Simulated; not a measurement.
## Cu$_{3}$Sn: 6 runs along one coordinate

System: Cu$_{3}$Sn (Immm, 4 atoms in the cell).
Method: DFT LDA, scalar-relativistic, plane waves, PAW, PAW set soft_1, no spin polarisation.

The 6 runs differ only in the geometry, by a strain of the cell at fixed fractional positions. Against run 3, the strain is εzz = η. The structure derives from a Materials Project entry.

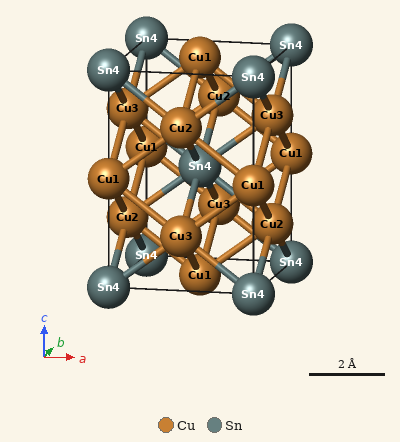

Figure 1. The structure of run 3 (ball-and-stick view of the cell 2 times as large as that of the calculation, set on its symmetry axes, seen slightly off an axis; atoms are numbered from 1 in the order of the input). An atom can appear more than once, as a periodic image.

**Input of run 3**
```yaml
crystal:
  lattice:
    - [-0.1494939547, 2.989879094, 2.989879094]
    - [2.989879094, -0.1494939547, 2.989879094]
    - [2.8403851393, 2.8403851393, 0.0]
  atoms:
    - { symbol: Cu, position: [0.5, 0.5, 0.5] }
    - { symbol: Cu, position: [0.75, 0.75, 0.75] }
    - { symbol: Cu, position: [0.25, 0.25, 0.25] }
    - { symbol: Sn, position: [0.0, 0.0, 0.0] }
basis:
  ecutwfc: 520.0
kpoints:
  mp_grid: { grid: [12, 12, 12] }
hamiltonian:
  xc: lda
  pseudopotentials: { kind: paw, paw: { folder: soft_1 } }
scf:
  occupations: { method: gaussian, width: 0.15 }
output:
  forces: true
  stress: true
  eigenvalues: true
```

Command:
```bash
dft run input.yaml --threads 2 --pin off --max-ram 4096MiB --backend cpu --events-out ev --progress --plain --runs-dir out
```

Lattice vectors (Å) and fractional positions of run 3:
```
  -0.149494    2.989879    2.989879
   2.989879   -0.149494    2.989879
   2.840385    2.840385    0.000000
Cu  0.500000  0.500000  0.500000
Cu  0.750000  0.750000  0.750000
Cu  0.250000  0.250000  0.250000
Sn  0.000000  0.000000  0.000000
```

Run 2 differs from it as follows:
```diff
-    - [-0.1494939547, 2.989879094, 2.989879094]
-    - [2.989879094, -0.1494939547, 2.989879094]
+    - [-0.1494939547, 2.989879094, 2.7707209564]
+    - [2.989879094, -0.1494939547, 2.7707209564]
```

**Results, with one run withheld**

```tsv
run	strain parameter η (%)	free energy per atom, from the lowest run given (meV)	pressure (GPa)
1	−11.0000	119.77	26.62
2	−7.3300	?	?
3	0.0000	0.00	1.99
4	3.6700	0.88	−3.05
5	7.3300	14.73	−7.09
6	11.0000	38.99	−10.32
```

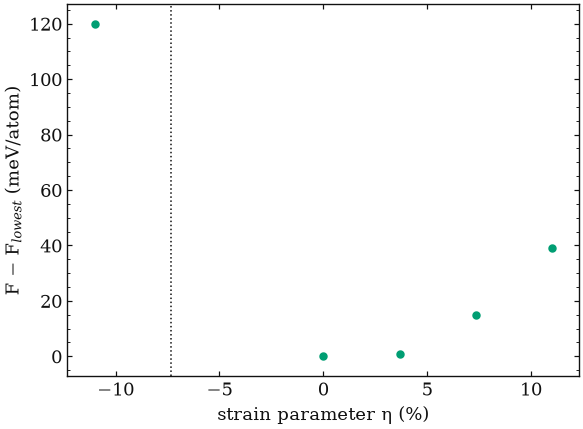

Figure 2. Free energy per atom of the runs given; the dotted line marks run 2.

Fit the runs given and predict run 2.

A cubic polynomial in the coordinate, fitted to the 5 runs given, misses them by at most 0.21 meV per atom. With x = η − 2.2000, it reads F = −1.4286 + 0.62059 x + 0.56751 x² − 0.013262 x³ (meV per atom). At run 2 it gives 55.68 meV per atom, and the run itself gives 52.72. The fit has its minimum at η = 1.6633 %. The fit misses that run by 2.96 meV per atom.

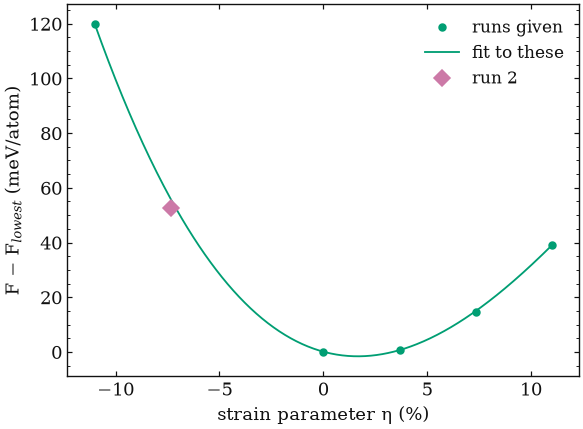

Figure 3. The fit and the withheld run.

**Output, shortened to warnings, some set-up lines, iterations and results (run 2)**
```
Warning: [file] the record states the generating functional pbe (its physics header spells it `PBE`), which answers neither for hamiltonian.xc's functional nor for the lda family's — results may be inconsistent (PPs are generated against a specific XC)
Warning: [file] the record states the generating functional pbe (its physics header spells it `PBE`), which answers neither for hamiltonian.xc's functional nor for the lda family's — results may be inconsistent (PPs are generated against a specific XC)
Basis set: ecut = 520 eV, 1329 PW (Γ)
Symmetry: 8 space group operations
k-points: 280 of 1728
Initial density: superposition of atomic densities (chi_scale 0.1, normalization cell, long waves kept (reshape's long-wave potential 0.00 eV rms))
[...]
SCF iter   1: F=—  HF=-25549.621400 eV  |F-HF|=—  |Δ(HF+E_count)|=         —  Δρ=2.53e-1  dr2=1.94e1  ethr=3.10e-3  ⟨swp⟩=6.5  Hψ=43630  notcnv=0  defer=20
SCF iter   2: F=—  HF=-25546.817792 eV  |F-HF|=—  |Δ(HF+E_count)|=    2.80e0  Δρ=6.48e-2  dr2=1.72e0  ethr=3.10e-3  ⟨swp⟩=2.0  Hψ=25530  notcnv=0  defer=561
SCF iter   3: F=—  HF=-25546.278878 eV  |F-HF|=—  |Δ(HF+E_count)|=   5.39e-1  Δρ=4.46e-2  dr2=8.41e-1  ethr=2.42e-3  ⟨swp⟩=2.0  Hψ=15706  notcnv=0  defer=567
SCF iter   4: F=—  HF=-25546.114162 eV  |F-HF|=—  |Δ(HF+E_count)|=   1.65e-1  Δρ=9.30e-3  dr2=3.81e-2  ethr=1.19e-3  ⟨swp⟩=2.0  Hψ=17047  notcnv=0  defer=567
SCF iter   5: F=—  HF=-25546.148941 eV  |F-HF|=—  |Δ(HF+E_count)|=   3.48e-2  Δρ=3.72e-3  dr2=3.54e-3  ethr=5.37e-5  ⟨swp⟩=2.0  Hψ=20458  notcnv=0  defer=566
SCF iter   6: F=—  HF=-25546.148474 eV  |F-HF|=—  |Δ(HF+E_count)|=   4.67e-4  Δρ=1.50e-3  dr2=7.52e-4  ethr=4.99e-6  ⟨swp⟩=2.0  Hψ=20843  notcnv=0  defer=566
SCF iter   7: F=—  HF=-25546.148579 eV  |F-HF|=—  |Δ(HF+E_count)|=   1.05e-4  Δρ=3.77e-4  dr2=7.09e-5  ethr=1.06e-6  ⟨swp⟩=2.0  Hψ=20594  notcnv=0  defer=566
SCF iter   8: F=—  HF=-25546.148600 eV  |F-HF|=—  |Δ(HF+E_count)|=   2.08e-5  Δρ=1.13e-4  dr2=1.01e-5  ethr=9.99e-8  ⟨swp⟩=2.0  Hψ=16601  notcnv=0  defer=566
SCF iter   9: F=—  HF=-25546.148597 eV  |F-HF|=—  |Δ(HF+E_count)|=   3.10e-6  Δρ=3.12e-5  dr2=4.00e-7  ethr=1.42e-8  ⟨swp⟩=2.1  Hψ=17444  notcnv=0  defer=566
SCF iter  10: F=-25546.148597 eV  HF=-25546.148597 eV  |F-HF|=6.37e-9  |Δ(HF+E_count)|=   1.30e-7  Δρ=4.56e-6  dr2=7.12e-9  ethr=1.41e-10  ⟨swp⟩=10.0  Hψ=55652  notcnv=0
SCF 1 converged in 10 iterations: F = -25546.148597 eV  dr2 = 7.12e-9
SCF converged after 10 iterations
Free energy (F): -25546.148597 eV
Harris-Foulkes:  -25546.148597 eV  (|F-HF|=6.37e-9)
Internal energy: -25546.138866 eV  (E = F + TS)
E sigma→0 (E₀):  -25546.143731 eV
Entropy (-TS):   -0.009731 eV (-2.433 meV/atom)
Fermi energy:    18.850076 eV
--- Per-component energies (eV) ---
  E_band       = -990.426547
  E_kinetic    = 969.537295
  E_local      = -14406.309271  (includes V_loc(G=0)·N_el)
  E_nonlocal   = 2836.574438
  E_hartree    = 6264.274366
  E_xc         = -337.188624
  E_vxc        = -356.337200  (∫ρ·V_xc dr)
  E_paw        = -9467.678394  (= ΣΔE_a)
  E_vpaw       = -2562.441653  (= ΣTr[D̂ρ^β])
  E_aug_tail   = 0.001080  (compensation charges beyond the density's cutoff)
  E_ewald      = -11407.123630
  E_core_change = 1.773874  (= ΣΔE_core)
  E_smearing   = -0.009731  (= −TS)
  E_closure    = 0.000000  (closes the sum)
  Σ components = -25546.148597   (vs F -25546.148597, Δ=0.00e0)
--- Forces (eV/Å), atoms counted from 1 ---
  atom   1  Cu     0.00000000     0.00000000     0.00000000
  atom   2  Cu    -0.00000000     0.00000000    -0.45488203
  atom   3  Cu    -0.00000000     0.00000000     0.45488203
  atom   4  Sn    -0.00000000    -0.00000000     0.00000000
  max |Σ_I F_I| component: 1.11e-16 eV/Å
--- Stress (GPa, compression-positive) ---
       16.343113      12.011600      -0.000000
       12.011600      16.343113       0.000000
        0.000000       0.000000      16.465013
  P = ⅓ Tr σ = 16.3837 GPa (163.837 kbar)
```

Warnings of the run: the PAW datasets were made with another functional.

Run times: 6 timed runs behind this (LDA single point; inputs of 4 atoms) needed 29 to 38 s of wall time each (median 35 s), on 2 threads of Arm Neoverse V1. The hosts were shared with other jobs. The program was a development build.
